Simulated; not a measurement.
## C2H8AlGa: molecular dynamics (part 1 of 2)

The run: molecular dynamics of C2H8AlGa, SMILES [CH3][Al]([CH3])[GaH2]. Method and program: UKS BLYP-d3bj/6-31G*.

The geometry comes from this level: PBE0-D4/def2-TZVP. Figures and captions count atoms from 1; the log counts them from 0 in places.

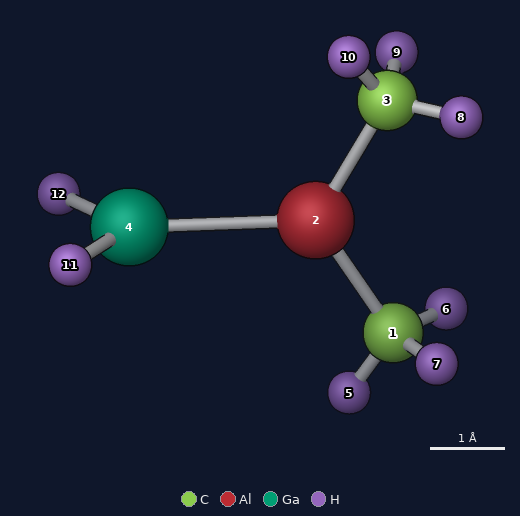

Fig. 1: The input geometry (ball-and-stick view, seen at a tilt; atoms are numbered from 1 in the order of the input). Sticks mark near contacts.

## Summary

- outcome: finished
- mean temperature over the second half: 466 K
- trajectory: 50 steps, 50 fs
- ensemble: nvt_langevin
- temperature in the input: 700 K
- time step: 1 fs
- potential energy (last step): −61171.4260 eV
- mean-field energy (last step): −61170.9785 eV
- dispersion energy (last step): −0.4475 eV
- SCF solution under orbital rotations (last step): stable
- largest force (length of the vector) (last step): 3.015 eV/Å
- dipole moment (last step): 1.95 D
- hardware: 4 threads of Arm Neoverse V2, 23 GiB of memory available, shared host
- wall time: 87 s (CPU time 5.5 min)
- peak memory: 0.47 GiB

## Remarks

So short a trajectory is not equilibrated. The logged temperature at the start can lie below the typed one, since it is counted over all degrees of freedom. The temperature stays far from the 700 K of the thermostat over the second half: the run isn't equilibrated.

## Input file
```yaml
crystal:
  periodic: [false, false, false]
  atoms:
    - {symbol: C, position_ang: [0.300196, 1.787982, -0.757853]}
    - {symbol: Al, position_ang: [0.016971, -0.000683, -0.002965]}
    - {symbol: C, position_ang: [-0.993870, -0.140040, 1.673108]}
    - {symbol: Ga, position_ang: [0.891200, -2.071049, -1.153988]}
    - {symbol: H, position_ang: [0.731206, 1.792417, -1.761181]}
    - {symbol: H, position_ang: [-0.642283, 2.345676, -0.791389]}
    - {symbol: H, position_ang: [0.973237, 2.360051, -0.107705]}
    - {symbol: H, position_ang: [-0.876458, 0.751404, 2.296668]}
    - {symbol: H, position_ang: [-2.063581, -0.227146, 1.444076]}
    - {symbol: H, position_ang: [-0.728857, -1.015077, 2.271922]}
    - {symbol: H, position_ang: [2.328986, -2.683809, -0.888633]}
    - {symbol: H, position_ang: [0.063272, -2.899737, -2.222059]}
basis:
  gaussian: {orbitals: "6-31G*"}
magnetization: {spin_polarized: true, initial_magnetization: 0}
hamiltonian: {xc: {name: BLYP}, dispersion: d3bj}
md: {timestep: 1 fs, n_steps: 50, ensemble: nvt_langevin, temperature: 700, initial_velocities: maxwell_boltzmann, friction: 0.01, seed: 285}
```

Launch command:
```bash
dft run in.yaml --threads 4 --pin off --events-out ev --progress --plain --max-ram 10444MiB
```

## Log
```
Functional definition: BLYP
  name "BLYP"
  cite "Becke, Phys. Rev. A 38, 3098 (1988) doi:10.1103/PhysRevA.38.3098"
  cite "Lee, Yang & Parr, Phys. Rev. B 37, 785 (1988) doi:10.1103/PhysRevB.37.785"
  parameter beta = 0.0042
  parameter a = 0.04918
  parameter b = 0.132
  parameter c = 0.2533
  parameter d = 0.349
  exchange = b88_x(beta = beta)
  correlation = lyp_c(a = a, b = b, c = c, d = d)
1290 factors; their error is unknown
mean field evaluation 1: about -61156.2255 eV, gradient 5.8e1 eV
mean field evaluation 2: about -61098.8640 eV, gradient 9.7e1 eV
mean field evaluation 4: about -61171.0980 eV, gradient 8.5e0 eV
mean field evaluation 8: about -61171.5746 eV, gradient 3.9e-2 eV
mean field evaluation 16: about -61171.5291 eV, gradient 6.2e-5 eV
mean field -61171.52910881 eV, -2248.0122311972 hartree, gradient 6.2e-5 eV, S^2 0.000000; 0 other end points of the search recorded, 0 dependent functions left out
the calculation of the forces begins
reference -61171.52952228 eV, -2248.0122463917 hartree; 32, 32 occupied and 68, 68 virtual orbitals, 1290 factors
md step     0: t =     0.00 fs  T =   641.7 K  F+E_penalty+E_count = -61171.97804168 eV  E_kin = 0.995302 eV  (30 SCF iters)
these checks for a lower state are left out or cut short: starts, cluster_reference, orbital_swaps, neighbouring_geometries, increment
1290 factors; their error is unknown
mean field -61171.45109405 eV, -2248.0093642074 hartree, gradient 1.7e-5 eV, S^2 0.000000; 0 other end points of the search recorded, 0 dependent functions left out
the calculation of the forces begins
reference -61171.45150701 eV, -2248.0093793837 hartree; 32, 32 occupied and 68, 68 virtual orbitals, 1290 factors
md step     1: t =     1.00 fs  T =   671.6 K  F+E_penalty+E_count = -61171.89880297 eV  E_kin = 1.041672 eV  (30 SCF iters, 3 dispersion substeps)
[... from here on the SCF iterations and repeated set-up lines of each step are left out, up to the last step ...]
md step     2: t =     2.00 fs  T =   583.1 K  F+E_penalty+E_count = -61171.76751532 eV  E_kin = 0.904461 eV  (31 SCF iters, 3 dispersion substeps)
md step     3: t =     3.00 fs  T =   548.3 K  F+E_penalty+E_count = -61171.72637776 eV  E_kin = 0.850452 eV  (31 SCF iters, 3 dispersion substeps)
md step     4: t =     4.00 fs  T =   630.2 K  F+E_penalty+E_count = -61171.77129041 eV  E_kin = 0.977548 eV  (31 SCF iters, 3 dispersion substeps)
md step     5: t =     5.00 fs  T =   570.8 K  F+E_penalty+E_count = -61171.76862903 eV  E_kin = 0.885439 eV  (30 SCF iters, 3 dispersion substeps)
md step     6: t =     6.00 fs  T =   512.4 K  F+E_penalty+E_count = -61171.69446828 eV  E_kin = 0.794793 eV  (30 SCF iters, 3 dispersion substeps)
md step     7: t =     7.00 fs  T =   471.3 K  F+E_penalty+E_count = -61171.58901829 eV  E_kin = 0.731088 eV  (31 SCF iters, 3 dispersion substeps)
md step     8: t =     8.00 fs  T =   433.7 K  F+E_penalty+E_count = -61171.48936209 eV  E_kin = 0.672770 eV  (30 SCF iters, 3 dispersion substeps)
md step     9: t =     9.00 fs  T =   456.2 K  F+E_penalty+E_count = -61171.45958939 eV  E_kin = 0.707642 eV  (30 SCF iters, 3 dispersion substeps)
md step    10: t =    10.00 fs  T =   521.3 K  F+E_penalty+E_count = -61171.55925176 eV  E_kin = 0.808663 eV  (30 SCF iters, 3 dispersion substeps)
md step    11: t =    11.00 fs  T =   577.2 K  F+E_penalty+E_count = -61171.64342344 eV  E_kin = 0.895263 eV  (30 SCF iters, 3 dispersion substeps)
md step    12: t =    12.00 fs  T =   505.7 K  F+E_penalty+E_count = -61171.52992210 eV  E_kin = 0.784432 eV  (30 SCF iters, 3 dispersion substeps)
md step    13: t =    13.00 fs  T =   438.5 K  F+E_penalty+E_count = -61171.36610198 eV  E_kin = 0.680114 eV  (31 SCF iters, 3 dispersion substeps)
md step    14: t =    14.00 fs  T =   438.6 K  F+E_penalty+E_count = -61171.36140038 eV  E_kin = 0.680389 eV  (31 SCF iters, 3 dispersion substeps)
md step    15: t =    15.00 fs  T =   444.6 K  F+E_penalty+E_count = -61171.44153375 eV  E_kin = 0.689553 eV  (31 SCF iters, 3 dispersion substeps)
md step    16: t =    16.00 fs  T =   450.3 K  F+E_penalty+E_count = -61171.47114174 eV  E_kin = 0.698500 eV  (30 SCF iters, 3 dispersion substeps)
md step    17: t =    17.00 fs  T =   471.9 K  F+E_penalty+E_count = -61171.44508177 eV  E_kin = 0.732046 eV  (30 SCF iters, 3 dispersion substeps)
md step    18: t =    18.00 fs  T =   434.3 K  F+E_penalty+E_count = -61171.40415891 eV  E_kin = 0.673675 eV  (31 SCF iters, 3 dispersion substeps)
md step    19: t =    19.00 fs  T =   425.0 K  F+E_penalty+E_count = -61171.37545950 eV  E_kin = 0.659272 eV  (32 SCF iters, 3 dispersion substeps)
md step    20: t =    20.00 fs  T =   449.9 K  F+E_penalty+E_count = -61171.40791409 eV  E_kin = 0.697823 eV  (30 SCF iters, 3 dispersion substeps)
md step    21: t =    21.00 fs  T =   541.4 K  F+E_penalty+E_count = -61171.53869540 eV  E_kin = 0.839777 eV  (30 SCF iters, 3 dispersion substeps)
md step    22: t =    22.00 fs  T =   613.8 K  F+E_penalty+E_count = -61171.69265145 eV  E_kin = 0.952022 eV  (30 SCF iters, 3 dispersion substeps)
md step    23: t =    23.00 fs  T =   601.6 K  F+E_penalty+E_count = -61171.71270017 eV  E_kin = 0.933078 eV  (30 SCF iters, 3 dispersion substeps)
md step    24: t =    24.00 fs  T =   570.0 K  F+E_penalty+E_count = -61171.61971297 eV  E_kin = 0.884151 eV  (30 SCF iters, 3 dispersion substeps)
md step    25: t =    25.00 fs  T =   515.9 K  F+E_penalty+E_count = -61171.57336060 eV  E_kin = 0.800250 eV  (31 SCF iters, 3 dispersion substeps)
md step    26: t =    26.00 fs  T =   511.9 K  F+E_penalty+E_count = -61171.60503168 eV  E_kin = 0.793984 eV  (31 SCF iters, 3 dispersion substeps)
md step    27: t =    27.00 fs  T =   469.6 K  F+E_penalty+E_count = -61171.61028133 eV  E_kin = 0.728483 eV  (30 SCF iters, 3 dispersion substeps)
md step    28: t =    28.00 fs  T =   440.5 K  F+E_penalty+E_count = -61171.56966290 eV  E_kin = 0.683260 eV  (30 SCF iters, 3 dispersion substeps)
md step    29: t =    29.00 fs  T =   396.4 K  F+E_penalty+E_count = -61171.51820691 eV  E_kin = 0.614911 eV  (31 SCF iters, 3 dispersion substeps)
md step    30: t =    30.00 fs  T =   397.4 K  F+E_penalty+E_count = -61171.48222679 eV  E_kin = 0.616474 eV  (30 SCF iters, 3 dispersion substeps)
md step    31: t =    31.00 fs  T =   462.5 K  F+E_penalty+E_count = -61171.48869032 eV  E_kin = 0.717457 eV  (30 SCF iters, 3 dispersion substeps)
md step    32: t =    32.00 fs  T =   465.6 K  F+E_penalty+E_count = -61171.55035678 eV  E_kin = 0.722175 eV  (31 SCF iters, 3 dispersion substeps)
md step    33: t =    33.00 fs  T =   466.1 K  F+E_penalty+E_count = -61171.63660837 eV  E_kin = 0.722947 eV  (30 SCF iters, 3 dispersion substeps)
md step    34: t =    34.00 fs  T =   511.0 K  F+E_penalty+E_count = -61171.68056979 eV  E_kin = 0.792572 eV  (31 SCF iters, 3 dispersion substeps)
md step    35: t =    35.00 fs  T =   441.4 K  F+E_penalty+E_count = -61171.63283102 eV  E_kin = 0.684646 eV  (31 SCF iters, 3 dispersion substeps)
md step    36: t =    36.00 fs  T =   356.9 K  F+E_penalty+E_count = -61171.55954807 eV  E_kin = 0.553632 eV  (30 SCF iters, 3 dispersion substeps)
md step    37: t =    37.00 fs  T =   375.7 K  F+E_penalty+E_count = -61171.53072814 eV  E_kin = 0.582703 eV  (30 SCF iters, 3 dispersion substeps)
md step    38: t =    38.00 fs  T =   370.6 K  F+E_penalty+E_count = -61171.51645366 eV  E_kin = 0.574902 eV  (31 SCF iters, 3 dispersion substeps)
md step    39: t =    39.00 fs  T =   403.6 K  F+E_penalty+E_count = -61171.50167930 eV  E_kin = 0.626021 eV  (30 SCF iters, 3 dispersion substeps)
md step    40: t =    40.00 fs  T =   460.4 K  F+E_penalty+E_count = -61171.47502705 eV  E_kin = 0.714178 eV  (30 SCF iters, 3 dispersion substeps)
md step    41: t =    41.00 fs  T =   452.7 K  F+E_penalty+E_count = -61171.40578651 eV  E_kin = 0.702129 eV  (33 SCF iters, 3 dispersion substeps)
md step    42: t =    42.00 fs  T =   423.3 K  F+E_penalty+E_count = -61171.33636021 eV  E_kin = 0.656538 eV  (31 SCF iters, 3 dispersion substeps)
md step    43: t =    43.00 fs  T =   462.2 K  F+E_penalty+E_count = -61171.34390871 eV  E_kin = 0.716871 eV  (31 SCF iters, 3 dispersion substeps)
md step    44: t =    44.00 fs  T =   518.5 K  F+E_penalty+E_count = -61171.41880218 eV  E_kin = 0.804235 eV  (31 SCF iters, 3 dispersion substeps)
md step    45: t =    45.00 fs  T =   518.2 K  F+E_penalty+E_count = -61171.47798892 eV  E_kin = 0.803804 eV  (31 SCF iters, 3 dispersion substeps)
md step    46: t =    46.00 fs  T =   580.6 K  F+E_penalty+E_count = -61171.46427496 eV  E_kin = 0.900565 eV  (31 SCF iters, 3 dispersion substeps)
md step    47: t =    47.00 fs  T =   529.1 K  F+E_penalty+E_count = -61171.38880301 eV  E_kin = 0.820634 eV  (31 SCF iters, 3 dispersion substeps)
md step    48: t =    48.00 fs  T =   503.5 K  F+E_penalty+E_count = -61171.33132092 eV  E_kin = 0.780930 eV  (31 SCF iters, 3 dispersion substeps)
md step    49: t =    49.00 fs  T =   504.5 K  F+E_penalty+E_count = -61171.34295203 eV  E_kin = 0.782564 eV  (31 SCF iters, 3 dispersion substeps)
these checks for a lower state are left out or cut short: starts, cluster_reference, orbital_swaps, neighbouring_geometries, increment
1290 factors; their error is unknown
mean field -61170.97808947 eV, -2247.9919816100 hartree, gradient 2.1e-5 eV, S^2 0.000000; 0 other end points of the search recorded, 0 dependent functions left out
the calculation of the forces begins
reference -61170.97850889 eV, -2247.9919970232 hartree; 32, 32 occupied and 68, 68 virtual orbitals, 1290 factors
1290 factors; their error is unknown
mean field evaluation 416: about -61171.0237 eV, gradient 7.2e-2 eV
mean field -61170.97808947 eV, -2247.9919816100 hartree, gradient 2.1e-5 eV, S^2 0.000000; 1 other end points of the search recorded, 0 dependent functions left out
the calculation of the forces begins
reference -61170.97850889 eV, -2247.9919970232 hartree; 32, 32 occupied and 68, 68 virtual orbitals, 1290 factors
md step    50: t =    50.00 fs  T =   586.0 K  F+E_penalty+E_count = -61171.42557363 eV  E_kin = 0.908952 eV  (33 SCF iters, 3 dispersion substeps)
```

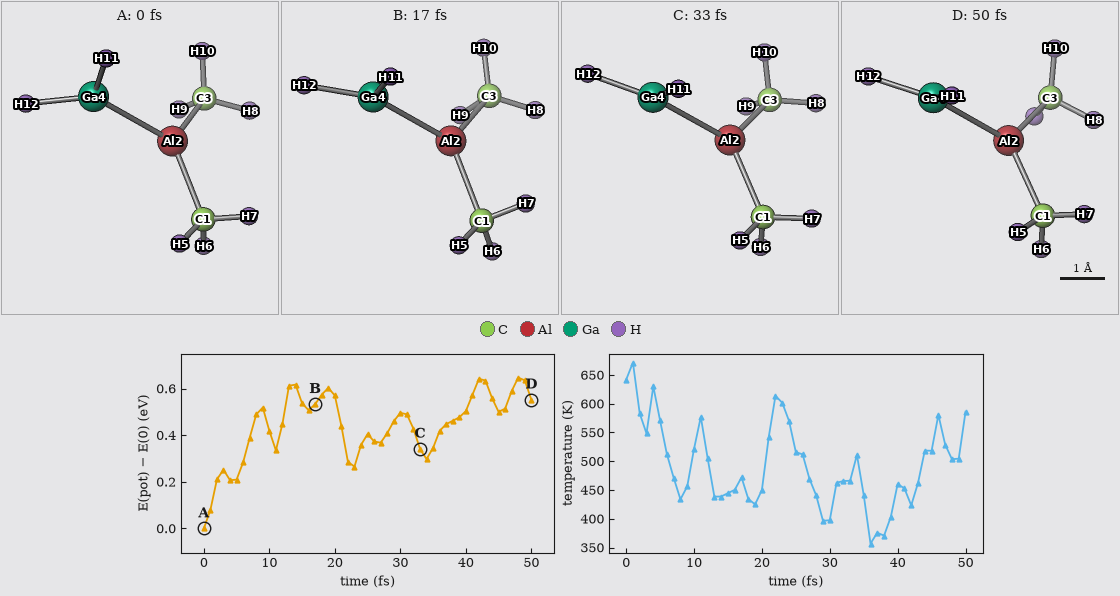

Fig. 2: Frames of the molecular dynamics (ball-and-stick, seen at a tilt) above the curves, on which the letters mark them. The trajectory kept here has 51 frames over 50 fs. The temperature starts at 642 K, ranges from 357 to 672 K and averages 466 K over the second half. The potential energy ends 0.552 eV above its first value. After an unweighted best fit of the last frame on the first, the root-mean-square displacement is 0.38 Å, and H11 has moved furthest (0.94 Å).

```
Total energy: -61171.42599304 eV, -2248.0084417625 hartree
Atom 0 at     1.023284     1.599226    -0.657632 Å, force    -1.127398    -1.403629    -2.419012 eV/Å
Atom 1 at    -0.023652     0.007942    -0.039351 Å, force     1.104082    -0.665874    -0.275505 eV/Å
Atom 2 at    -1.013193     0.143586     1.638896 Å, force    -0.947534     1.195476    -0.085422 eV/Å
Atom 3 at     0.792095    -2.190083    -1.199250 Å, force    -0.386661     0.225976     0.022256 eV/Å
Atom 4 at     1.659509     1.324373    -1.553537 Å, force    -0.846275     0.117567     0.232928 eV/Å
Atom 5 at     0.349708     2.417338    -0.938442 Å, force     0.040161     0.372043    -0.140115 eV/Å
Atom 6 at     1.763066     1.954556    -0.027706 Å, force     1.483566     0.994913     2.202673 eV/Å
Atom 7 at    -0.448999     1.034884     2.037469 Å, force    -0.389493    -0.563513     0.347001 eV/Å
Atom 8 at    -2.066959     0.595607     1.377090 Å, force     1.322136    -1.045403     0.794308 eV/Å
Atom 9 at    -1.008274    -0.713885     2.377150 Å, force    -0.350493     0.855649    -0.690018 eV/Å
Atom 10 at     2.408095    -2.472229    -1.266601 Å, force    -0.409930    -0.146812    -0.057646 eV/Å
Atom 11 at    -0.288357    -3.219380    -1.894215 Å, force     0.507838     0.063608     0.068551 eV/Å
Dipole moment:    -0.165635     0.337152     0.152621 e Å
```

## Trajectory as extended XYZ (Å, eV, eV/Å), 17 of the 51 frames kept, from step=0 to step=50
```
12
Properties=species:S:1:pos:R:3:forces:R:3 step=0 time_fs=0.0 energy=-61171.97804 temperature=641.7
C     0.3002    1.7880   -0.7579    0.0091  -0.0676  -0.0078
Al    0.0170   -0.0007   -0.0030    0.0899  -0.1859  -0.1016
C    -0.9939   -0.1400    1.6731    0.0375  -0.0269  -0.0476
Ga    0.8912   -2.0710   -1.1540   -0.0853   0.1986   0.1107
H     0.7312    1.7924   -1.7612    0.1295   0.0271  -0.3095
H    -0.6423    2.3457   -0.7914   -0.2868   0.1790  -0.0196
H     0.9732    2.3601   -0.1077    0.2087   0.1838   0.1878
H    -0.8765    0.7514    2.2967    0.0359   0.2723   0.2005
H    -2.0636   -0.2271    1.4441   -0.3290  -0.0302  -0.0515
H    -0.7289   -1.0151    2.2719    0.0670  -0.2581   0.2019
H     2.3290   -2.6838   -0.8886    0.2343  -0.1288   0.0194
H     0.0633   -2.8997   -2.2221   -0.1108  -0.1633  -0.1827
```
